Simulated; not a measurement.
**G0W0 on several functionals: CdSe (Cadmoselite)**

Aim: G0W0 for CdSe (Cadmoselite) on several starting functionals, at one mesh, band count and screening cutoff.

Main program and level: unnamed code; G0W0 on several functionals, plane waves, PAW.

The database entry behind the starting cell differs from later determinations by our own check (inner coordinate of an old entry), so it need not match the best structure at ambient conditions.

In doubt: masses and optical values from hybrid runs of this build are listed as unsure (step 4), which bears on the screening that GW takes from such a start.

**1. The structure**

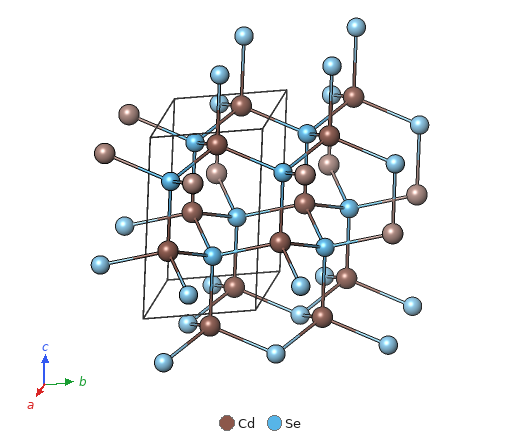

The cell as given, slightly off an axis (cadmium brown, selenium blue). 2×2×1 cells are drawn. Some periodic images of atoms are drawn too.

The cell and positions come from the Crystallography Open Database and are kept as given unless a step says otherwise. The default PAW set here is soft_2. Its files were made with PBE.

**2. G0W0 on LDA**

G0W0 replaces the xc potential by the self-energy, built once from these orbitals. Only a window of levels is corrected, while the sums run over the empty bands that the input names.

This step: G0W0 on LDA, plane waves, PAW.

Contents of input.yaml:

```yaml
crystal:
  lattice:
    - [4.3, 0.0, 0.0]
    - [-2.15, 3.7239092363, 0.0]
    - [0.0, 0.0, 7.02]
  atoms:
    - { symbol: Cd, position: [0.3333333333, 0.6666666667, 0.0] }
    - { symbol: Cd, position: [0.6666666667, 0.3333333333, 0.5] }
    - { symbol: Se, position: [0.3333333333, 0.6666666667, 0.385] }
    - { symbol: Se, position: [0.6666666667, 0.3333333333, 0.885] }
kpoints:
  mp_grid: { grid: [6, 6, 2] }
hamiltonian:
  xc: lda
scf:
  occupations: { method: fixed }
gw:
  n_empty_bands: 335
  ecut_chi: 120
  qp_bands: [v2, c2]
  qp_kpoints: band_edges
  screening: { model: contour_deformation }
```

Run with:

```console
$ dft run input.yaml --threads 3 --pin off --max-ram 92160MiB --backend cuda --events-out ev --progress --plain --runs-dir out --devices 1 --max-vram 13GiB
```

Numbers of over 12 decimals in the logs are rounded to 6 here.

What it wrote:

```text
GPUs: using 1 of 1 available (devices: 1).
Engine: dft, x86_64-unknown-linux-gnu
Pseudopotentials: kind: paw
Pseudopotential: Cd, paw, valence charge 20, recommended cutoff 420 eV (normal), Cd.paw
Pseudopotential: Se, paw, valence charge 16, recommended cutoff 420 eV (normal), Se.paw
Functional definition: SPW92
  exchange = slater_x
  correlation = pw_c
device memory: the entry about to start is reckoned to put 1.9 GiB on a device that reports 58.0 GiB free (of which the cap on the GPU budget leaves the run 13.0 GiB)
GPU FFT provider: cuFFT
GPU libraries: cuBLAS 13.8.2, cuFFT 12.4.0, cuSOLVER 12.3.4
Crystal: 4 atoms, lattice volume = 112.410 Å³
Basis set: ecut = 420 eV, 2189 PW (Γ)
Bands: 44, of which v1, the nominal top of the filled ones, is band 36 counted from 1 (35 counted from 0)
Symmetry: 12 space group operations
Space group: P63mc (ITA 186), of the structure as read, at distance tolerance 4.8e-5 Å
k-points: 14 of 72
Non-local potential: Cd, projectors of the file, l = 0: 3, l = 1: 2, l = 2: 2, l = 3: 1
Non-local potential: Se, projectors of the file, l = 0: 2, l = 1: 2, l = 2: 3, l = 3: 1
PAW form: soft (Blöchl's): semilocal exchange-correlation on the pseudo side does not see the compensation charge
PAW frozen core: Cd, regenerated for the run's functional, and the local potential with it (the file was generated under x = pbe(κ = 0.804, μ = 0.219515), c = pbe(β = 0.066725))
PAW frozen core: Se, regenerated for the run's functional, and the local potential with it (the file was generated under x = pbe(κ = 0.804, μ = 0.219515), c = pbe(β = 0.066725))
PAW one-centre angular grid: Cd, 590 points (default); XC on 64 Gauss nodes
PAW one-centre angular grid: Se, 590 points (default); XC on 64 Gauss nodes
Initial density: superposition of atomic densities (neutral atoms: chi_scale 0, normalization atom), corrected by the library's trained network
Initial wavefunctions: pseudopotential atomic-orbital guess
GPU buffer pool allocated for 43200 grid points (all kernels)
GPU transforms: local potential and band sums: pruned to the plane-wave sphere, on 30×30×48
Functional: x = slater, c = lda
SCF iter   1: F=—  HF=-27004.433722 eV  |F-HF|=—  |Δ(HF+E_count)|=         —  Δρ=7.13e-3  dr2=4.38e-2  ethr=1.77e-3  ⟨swp⟩=4.8  Hψ=1877  notcnv=0  defer=82
preconditioner: auto → Resta (q_TF=auto, 2.533 Å⁻¹)  ε∞=4.1  [insulator: Δε(μ)=0.375 eV  Ē_g=11.935 eV  n_scr=34 (ndim 8)  ℏωp=21.0 eV  f_vac=0.201  ε∞_Penn≈4.1]
SCF iter   2: F=—  HF=-27004.421712 eV  |F-HF|=—  |Δ(HF+E_count)|=   1.20e-2  Δρ=2.87e-3  dr2=7.51e-3  ethr=6.09e-5  ⟨swp⟩=2.0  Hψ=981  notcnv=0  defer=83
SCF iter   3: F=—  HF=-27004.420160 eV  |F-HF|=—  |Δ(HF+E_count)|=   1.55e-3  Δρ=1.03e-3  dr2=1.02e-3  ethr=1.04e-5  ⟨swp⟩=2.0  Hψ=653  notcnv=0  defer=83
SCF iter   4: F=—  HF=-27004.420088 eV  |F-HF|=—  |Δ(HF+E_count)|=   7.14e-5  Δρ=1.69e-4  dr2=3.66e-5  ethr=1.41e-6  ⟨swp⟩=2.0  Hψ=661  notcnv=0  defer=83
SCF iter   5: F=—  HF=-27004.420108 eV  |F-HF|=—  |Δ(HF+E_count)|=   1.98e-5  Δρ=3.20e-5  dr2=1.94e-6  ethr=5.09e-8  ⟨swp⟩=2.0  Hψ=615  notcnv=0  defer=44
SCF iter   6: F=—  HF=-27004.420110 eV  |F-HF|=—  |Δ(HF+E_count)|=   1.50e-6  Δρ=8.51e-6  dr2=1.08e-7  ethr=2.69e-9  ⟨swp⟩=2.2  Hψ=962  notcnv=0  defer=44
SCF iter   7: F=-27004.420110 eV  HF=-27004.420110 eV  |F-HF|=2.02e-8  |Δ(HF+E_count)|=   2.65e-9  Δρ=4.35e-6  dr2=2.92e-8  ethr=1.39e-10  ⟨swp⟩=8.7  Hψ=2333  notcnv=0
SCF 1 converged in 7 iterations: F = -27004.420110 eV  dr2 = 2.92e-8
  greatest PAW one-centre occupation: 1.000 electrons in one spin orbital (limit 2), on the Cd atom at site 1 (counted from 0), in its partial waves of l = 0
device memory: the entry about to start is reckoned to put 2.4 GiB on a device that reports 57.3 GiB free (of which the cap on the GPU budget leaves the run 13.0 GiB)
NSCF: frozen V_eff on 14 k-points
the band table was solved once the SCF had ended and its energy, with any forces and stress, was formed, with the checks that follow a solve (2445 applications of the Hamiltonian). They found nothing against the state; the energy, forces and stress were not computed again (output.eigenvalues in the input reference)
device memory: the entry about to start is reckoned to put 5.6 GiB on a device that reports 57.4 GiB free (of which the cap on the GPU budget leaves the run 13.0 GiB)
NSCF: frozen V_eff on 14 k-points
G₀W₀ screening: q 1/14
[... further progress lines ...]
SCF converged after 7 iterations
Free energy (F): -27004.420110 eV
Harris-Foulkes:  -27004.420110 eV  (|F-HF|=2.02e-8)
Internal energy: -27004.420110 eV  (E = F + TS)
E sigma→0 (E₀):  -27004.420110 eV
Fermi energy:    7.153887 eV
--- Per-component energies (eV) ---
  E_band       = -1805.695734
  E_kinetic    = 1248.667583
  E_local      = -12802.973809  (includes V_loc(G=0)·N_el)
  E_nonlocal   = -1096.577483
  E_hartree    = 6070.258748
  E_xc         = -557.751624
  E_vxc        = -639.189194  (∫ρ·V_xc dr)
  E_paw        = -11549.007439  (= ΣΔE_a)
  E_vpaw       = -656.147368  (= ΣTr[D̂ρ^β])
  E_aug_tail   = -0.001179  (compensation charges beyond the density's cutoff)
  E_ewald      = -8323.002769
  E_core_change = 5.967862  (= ΣΔE_core)
  E_smearing   = -0.000000  (= −TS)
  E_closure    = 0.000000  (closes the sum)
  Σ components = -27004.420110   (vs F -27004.420110, Δ=0.00e0)
--- Band table (eV; the first three rows and the last of 14) ---
  k-point 0: bands = [... 32 lower, 6.4257, 7.1413, 7.1539, 7.1539, 7.5831, 9.0562, 12.9063, 12.9063, ... 4 higher]
  k-point 1: bands = [... 32 lower, 6.7742, 6.7742, 6.7742, 6.7742, 9.2798, 9.2798, 12.7963, 12.7963, ... 4 higher]
  k-point 2: bands = [... 32 lower, 5.6489, 6.0866, 6.9341, 6.9561, 8.9804, 10.0777, 12.2656, 13.2187, ... 4 higher]
  k-point 13: bands = [... 32 lower, 4.6185, 4.6185, 6.0869, 6.0869, 10.7786, 10.7786, 12.8875, 12.8875, ... 4 higher]
--- G₀W₀: contour deformation, 8 samples at zero and on the imaginary axis and 1 off it, 72 q-points, 335 empty bands' worth ---
  eigenvalues of the whole cell's RPA ε∞ on this k-mesh (on a slab, of 1 + 4πα/V) = 46.2494, 46.3037, 46.3037; static W/v taken at q = 0 is 0.021611
  bands read: the sum over 371 bands ends inside a degenerate multiplet in 7 slots, whose members it reads at an even weight; the widest, k=1: bands 371 to 372 (counted from 1) at 1/2 each
  gw.qp_kpoints: band_edges: 10 of 14 stored k-points solved, in 1 pass; an edge of the gap read off the rows below is read off those points alone
    valence top: of the k-points left out ik 8 came nearest to being solved in a further pass, in band 36 (counted from 1, as in the quasiparticle table): it holds the edge there only if its correction is more favourable than any solved in that band by at least 0.566 eV; those differ by 0.079 eV
    conduction bottom: of the k-points left out ik 8 came nearest to being solved in a further pass, in band 37 (counted from 1, as in the quasiparticle table): it holds the edge there only if its correction is more favourable than any solved in that band by at least 2.401 eV; those differ by 0.113 eV
    ik  band        ε_KS         Σx   Σc(E_QP)       V_xc       Z   E_QP_lin       E_QP  E_QP is
     0    35      7.1539   -19.8609     1.7499   -17.7920  0.7110     6.8250     6.8349  root
     0    36      7.1539   -19.8609     1.7499   -17.7920  0.7110     6.8250     6.8349  root
     0    37      7.5831    -9.7644    -3.3962   -13.5622  0.7413     8.0026     7.9847  root
     0    38      9.0562    -8.6254    -3.9329   -13.0098  0.7392     9.5303     9.5076  root
     1    35      6.7742   -19.3987     1.9113   -17.1339  0.7084     6.4075     6.4207  root
     1    36      6.7742   -19.3987     1.9113   -17.1339  0.7084     6.4075     6.4207  root
     1    37      9.2798    -9.3035    -3.8456   -13.5837  0.7345     9.7364     9.7145  root
     1    38      9.2798    -9.3035    -3.8456   -13.5837  0.7345     9.7364     9.7145  root
     2    35      6.9341   -19.5649     1.8359   -17.3921  0.7086     6.5860     6.5972  root
     2    36      6.9561   -19.1935     1.9368   -16.9000  0.7050     6.5859     6.5994  root
     2    37      8.9804   -10.7457    -3.3954   -14.4945  0.7298     9.3464     9.3339  root
     2    38     10.0777    -9.1208    -4.0914   -13.6681  0.7285    10.5571    10.5336  root
     3    35      6.4857   -18.9837     1.9891   -16.6252  0.7043     6.1020     6.1163  root
     3    36      6.4857   -18.9837     1.9891   -16.6252  0.7043     6.1020     6.1163  root
     3    37     10.1510    -9.5772    -4.0801   -14.1146  0.7248    10.6324    10.6084  root
     3    38     10.1510    -9.5772    -4.0801   -14.1146  0.7248    10.6324    10.6084  root
     4    35      6.3744   -18.3209     2.0442   -15.8934  0.7006     5.9752     5.9911  root
     4    36      6.5098   -19.0053     1.9965   -16.6417  0.7045     6.1283     6.1427  root
     4    37      9.9706    -9.2968    -4.0684   -13.8184  0.7267    10.4474    10.4238  root
     4    38     10.3971    -7.9142    -4.0756   -12.3927  0.7330    10.8184    10.8000  root
     5    35      5.9810   -18.3204     2.1420   -15.7834  0.7000     5.5670     5.5861  root
     5    36      5.9810   -18.3204     2.1420   -15.7834  0.7000     5.5670     5.5861  root
     5    37     10.1987    -8.0908    -4.0522   -12.5497  0.7326    10.6250    10.6055  root
     5    38     10.1987    -8.0908    -4.0522   -12.5497  0.7326    10.6250    10.6055  root
[...]
11    35      5.9859   -18.0733     2.1656   -15.5111  0.6962     5.5703     5.5893  root
    11    36      5.9859   -18.0733     2.1656   -15.5111  0.6962     5.5703     5.5893  root
    11    37     10.5398    -8.2828    -4.1698   -12.8755  0.7283    10.9869    10.9628  root
    11    38     10.5398    -8.2828    -4.1698   -12.8755  0.7283    10.9869    10.9628  root
    13    35      6.0869   -18.2063     2.1622   -15.6462  0.6974     5.6697     5.6890  root
    13    36      6.0869   -18.2063     2.1622   -15.6462  0.6974     5.6697     5.6890  root
    13    37     10.7786    -8.1730    -4.3119   -12.9406  0.7246    11.2569    11.2344  root
    13    38     10.7786    -8.1730    -4.3119   -12.9406  0.7246    11.2569    11.2344  root
```

The job ended after 25 s (1 × NVIDIA H100 80GB HBM3 (shared by 6 runs) with 3 threads of AMD EPYC 7R13 (Zen 3), shared host; peak memory 1.6 GiB).

This step gave:

```
bands summed                                 : 371
RPA ε∞ on this mesh (eigenvalues)            : 46.25, 46.30, 46.30
plane waves in the screening matrix          : 325
q-points in the mesh                         : 72
G0W0 gap on the mesh                         : 1.150 eV
k of the valence top                         : 0, 0, 0
k of the conduction bottom                   : 0, 0, 0
starting gap on the mesh                     : 0.4292 eV
Z at the valence top                         : 0.7110
Z at the conduction bottom                   : 0.7413
least direct G0W0 gap on the computed points : 1.150 eV
```

The gap on the mesh goes from 0.43 eV to 1.15 eV, a correction of +0.72 eV. Between the two edge states, bare exchange in place of the xc potential would open the gap by 5.87 eV, and correlation takes back 5.15 eV.

**3. G0W0 on PBE**

One-shot GW remembers its start. Another functional's orbitals and levels show by how much.

This step: G0W0 on PBE, plane waves, PAW.

Changes to input.yaml since step 2:

```diff
@@ -13,3 +13,3 @@
 hamiltonian:
-  xc: lda
+  xc: pbe
 scf:
```

What it wrote:

```text
GPUs: using 1 of 1 available (devices: 1).
[...]
GPU FFT provider: cuFFT
GPU libraries: cuBLAS 13.8.2, cuFFT 12.4.0, cuSOLVER 12.3.4
Crystal: 4 atoms, lattice volume = 112.410 Å³
Basis set: ecut = 420 eV, 2189 PW (Γ)
Bands: 44, of which v1, the nominal top of the filled ones, is band 36 counted from 1 (35 counted from 0)
[... 1 set-up line as in the run before ...]
[...]
k-points: 14 of 72
[...]
GPU buffer pool allocated for 43200 grid points (all kernels)
[...]
SCF iter   1: F=—  HF=-27449.505202 eV  |F-HF|=—  |Δ(HF+E_count)|=         —  Δρ=8.78e-4  dr2=1.66e-3  ethr=1.77e-3  ⟨swp⟩=4.9  Hψ=1878  notcnv=0  defer=82
[...]
SCF iter   6: F=-27449.506470 eV  HF=-27449.506470 eV  |F-HF|=1.82e-7  |Δ(HF+E_count)|=   1.38e-6  Δρ=9.83e-6  dr2=9.75e-8  ethr=1.39e-10  ⟨swp⟩=7.7  Hψ=2610  notcnv=0
SCF 1 converged in 6 iterations: F = -27449.506470 eV  dr2 = 9.75e-8
[...]
NSCF: frozen V_eff on 14 k-points
[...]
G₀W₀ screening: q 1/14
[... further progress lines ...]
SCF converged after 6 iterations
Free energy (F): -27449.506470 eV
[...]
Internal energy: -27449.506470 eV  (E = F + TS)
E sigma→0 (E₀):  -27449.506470 eV
Fermi energy:    7.476923 eV
[...]
--- Band table (eV; the first three rows and the last of 14) ---
  k-point 0: bands = [... 32 lower, 6.7613, 7.4679, 7.4769, 7.4769, 8.1800, 9.5997, 13.3658, 13.3658, ... 4 higher]
  k-point 1: bands = [... 32 lower, 7.1043, 7.1043, 7.1043, 7.1043, 9.8167, 9.8167, 13.2994, 13.2994, ... 4 higher]
  k-point 2: bands = [... 32 lower, 6.0578, 6.4284, 7.2612, 7.2807, 9.4952, 10.5859, 12.7608, 13.6857, ... 4 higher]
  k-point 13: bands = [... 32 lower, 4.9946, 4.9946, 6.4237, 6.4237, 11.2799, 11.2799, 13.3973, 13.3973, ... 4 higher]
[...]
0    35      7.4769   -19.8757     1.8585   -17.4748  0.7250     6.9005     6.9345  root
     0    36      7.4769   -19.8757     1.8585   -17.4748  0.7250     6.9005     6.9345  root
     0    37      8.1800    -9.3881    -3.3915   -12.8669  0.7565     8.2677     8.2673  root
     0    38      9.5997    -8.5231    -3.7992   -12.4852  0.7533     9.7643     9.7626  root
     1    35      7.1043   -19.4148     2.0140   -16.8215  0.7222     6.4821     6.5250  root
     1    36      7.1043   -19.4148     2.0140   -16.8215  0.7222     6.4821     6.5250  root
     1    37      9.8167    -9.1606    -3.7368   -13.0571  0.7489     9.9780     9.9763  root
     1    38      9.8167    -9.1606    -3.7368   -13.0571  0.7489     9.9780     9.9763  root
[...]
13    35      6.4237   -18.2252     2.2674   -15.3318  0.7120     5.7385     5.7977  root
    13    36      6.4237   -18.2252     2.2674   -15.3318  0.7120     5.7385     5.7977  root
    13    37     11.2799    -8.1039    -4.1492   -12.4559  0.7417    11.4858    11.4827  root
    13    38     11.2799    -8.1039    -4.1492   -12.4559  0.7417    11.4858    11.4827  root
```

The job ended after 33 s (1 × NVIDIA H100 80GB HBM3 (shared by 6 runs) with 3 threads; peak memory 1.6 GiB).

This step gave:

```
bands summed                                 : 371
RPA ε∞ on this mesh (eigenvalues)            : 15.58, 15.58, 15.85
plane waves in the screening matrix          : 325
q-points in the mesh                         : 72
G0W0 gap on the mesh                         : 1.333 eV
k of the valence top                         : 0, 0, 0
k of the conduction bottom                   : 0, 0, 0
starting gap on the mesh                     : 0.7031 eV
Z at the valence top                         : 0.7250
Z at the conduction bottom                   : 0.7565
least direct G0W0 gap on the computed points : 1.333 eV
```

Against the run with 6×6×2 mesh, 335 empty bands, screening to 120 eV on LDA, the gap moves by +0.18 eV, while the start moved by +0.27 eV.

**4. G0W0 on HSE06**

This step: G0W0 on HSE06, plane waves, PAW.

Changes to input.yaml since step 3:

```diff
@@ -13,3 +13,3 @@
 hamiltonian:
-  xc: pbe
+  xc: hse06
 scf:
```

What it wrote:

```text
GPUs: using 1 of 1 available (devices: 1).
[...]
davidson cushion auto → on  (no smearing: the cushion is to keep the highest requested band from converging to the state above it; pin scf.eigensolver.cushion to override)
[...]
GPU FFT provider: cuFFT
GPU libraries: cuBLAS 13.8.2, cuFFT 12.4.0, cuSOLVER 12.3.4
Crystal: 4 atoms, lattice volume = 112.410 Å³
Basis set: ecut = 420 eV, 2189 PW (Γ)
[...]
1    37     10.2123    -8.6084    -3.6359   -12.3341  0.8085    10.3022    10.3020  root
     1    38     10.2123    -8.6084    -3.6359   -12.3341  0.8085    10.3022    10.3020  root
[...]
13    35      5.7656   -18.1061     1.8984   -15.8561  0.7740     5.4114     5.4141  root
    13    36      5.7656   -18.1061     1.8984   -15.8561  0.7740     5.4114     5.4141  root
    13    37     11.7073    -7.5998    -3.9017   -11.6024  0.8034    11.8084    11.8082  root
    13    38     11.7073    -7.5998    -3.9017   -11.6024  0.8034    11.8084    11.8082  root
[key lines of the parts left out:]
Free energy (F): -27460.236685 eV
Fermi energy:    6.897587 eV
```

Elapsed: 69 s, on 1 × NVIDIA H100 80GB HBM3 (shared by 6 runs) with 3 threads; peak memory 2 GiB.

Numbers from this step:

```yaml
bands_summed: 371
rpa_eps_infinity_on_this_mesh_eigenvalues: 5.807, 5.807, 5.846
plane_waves_in_the_screening_matrix: 325
g0w0_gap_on_the_mesh: 1.964 eV
k_of_the_valence_top: 0, 0, 0
k_of_the_conduction_bottom: 0, 0, 0
starting_gap_on_the_mesh: 1.647 eV
least_direct_g0w0_gap_on_the_computed_points: 1.964 eV
```

Against the run with 6×6×2 mesh, 335 empty bands, screening to 120 eV on PBE, the gap moves by +0.63 eV, while the start moved by +0.94 eV.

**5. The starts together**

All on the 6×6×2 mesh with 335 empty bands and screening to 120 eV. Times are wall times on 1 × NVIDIA H100 80GB HBM3 (shared by 6 runs) with 3 threads of AMD EPYC 7R13 (Zen 3), shared host, good to a factor of about two.

| start | starting gap (eV) | shift (eV) | G0W0 gap (eV) | RPA ε∞ (harmonic mean) | Z (valence, conduction) | time |
| --- | --- | --- | --- | --- | --- | --- |
| LDA | 0.43 | +0.72 | 1.15 | 46.29 | 0.71, 0.74 | 25 s |
| PBE | 0.70 | +0.63 | 1.33 | 15.67 | 0.72, 0.76 | 33 s |
| HSE06 | 1.65 | +0.32 | 1.96 | 5.82 | 0.79, 0.82 | 69 s |

The parts of the quasiparticle energy at the two band edges (eV; QP = start + Σx + Σc − Vxc):

```csv
run,edge,start,Σx,Σc,Vxc,Z,QP
LDA,valence top,7.15,-19.86,1.75,-17.79,0.71,6.83
LDA,conduction bottom,7.58,-9.76,-3.40,-13.56,0.74,7.98
PBE,valence top,7.48,-19.88,1.86,-17.47,0.72,6.93
PBE,conduction bottom,8.18,-9.39,-3.39,-12.87,0.76,8.27
HSE06,valence top,6.90,-19.66,1.60,-17.78,0.79,6.62
HSE06,conduction bottom,8.54,-8.72,-3.41,-12.16,0.82,8.59
```

For a hybrid start, Vxc holds its share of exact exchange.

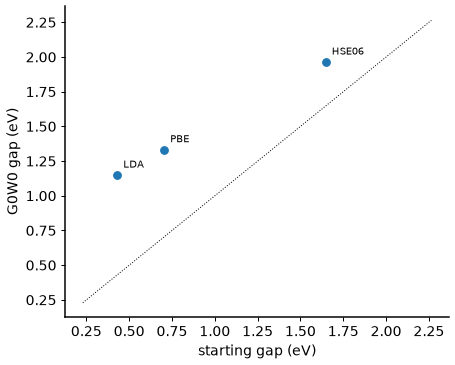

G0W0 gap against starting gap; on the dotted line the correction would vanish.

**6. Outcome**

```
G0W0@LDA     : 1.15 eV (start 0.43 eV)
G0W0@PBE     : 1.33 eV (start 0.70 eV)
G0W0@HSE06   : 1.96 eV (start 1.65 eV)
known limits : not at the basis limit; mesh may overstate the screening; no spin-orbit coupling; coarse k mesh
```

In words: The starting gaps span 1.22 eV and the G0W0 gaps 0.81 eV. Between LDA and HSE06, 0.81 eV of the 1.22 eV survives, 67 %. The smallest correction, +0.32 eV, is on HSE06, the start nearest to reproducing itself. Bands and cutoff are finite, so the gap is not at the basis limit. The miss can reach some tenths of an eV and take either sign; the mesh is an error of its own. The 6×6×2 mesh is coarse for this cell (its supercell is 14 Å along the shortest edge). The RPA ε∞ on it, from the LDA start, is 46.25 and 46.30; such meshes misread the long-range screening, most where the gap is narrow. For the LDA start: The RPA ε∞ on this mesh reaches over 25; with a narrow direct gap a coarse mesh can overstate it, and the correction is then too small. The many-body steps are scalar-relativistic: spin-orbit coupling is not in them.

[Paths, hosts, dates, memory and timing lines, banners, echoed tables and standing remarks are left out of the program output.]

[Logs are printed without paths, hosts, clocks, repeated set-up lines and the standing remarks that a program may print on its own settings, such as how far it seeks lower states.]

[Runs of the session that timed out or met a known fault of the program may be left out.]

[Cells called generated may have been cut or substituted from an entry of the Crystallography Open Database or the Materials Project.]

[Hosts, paths, dates, database ids (printed as entryN), source tags and the programs' standing remarks are cut or masked in the printed files.]
